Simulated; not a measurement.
# SiSe₂: crystal structure

SiSe₂ (space group Ibam, No. 72); a = 6.285 Å, b = 9.323 Å and c = 5.855 Å. The picture shows the structure after relaxing cell and atoms with PBEsol.

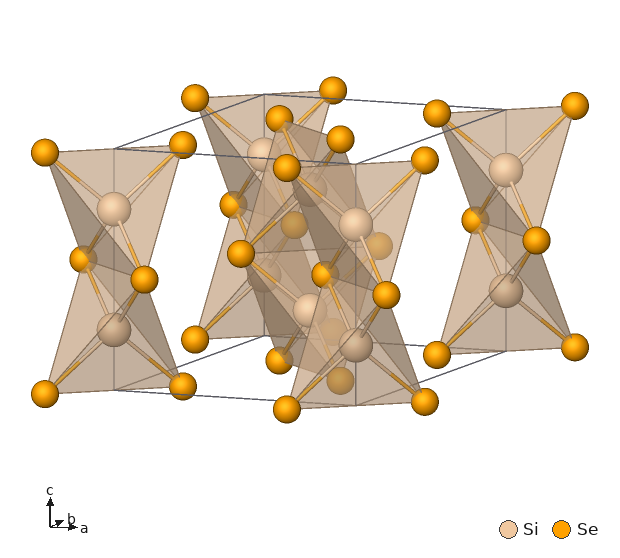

The Si atoms sit inside the shaded polyhedra. Thin lines mark the conventional cell. Atoms beyond the cell are drawn where they complete the neighbours of those inside.

Around each Si lie four Se, at the corners of a distorted tetrahedron, 2.29 Å away. The SiSe₄ tetrahedra share edges with one another. Each Se is bound to two Si. The bonds drawn link the atoms into chains.

The conventional cell holds 4 formula units in 343.1 Å³, which makes a density of 3.60 g/cm³.

Measured cost: 21 s on 8 threads of Arm Neoverse V2, shared host (cell relaxation, PBEsol, SiSe2, 6 atoms, k-mesh 6×6×6, cutoff 420 eV).
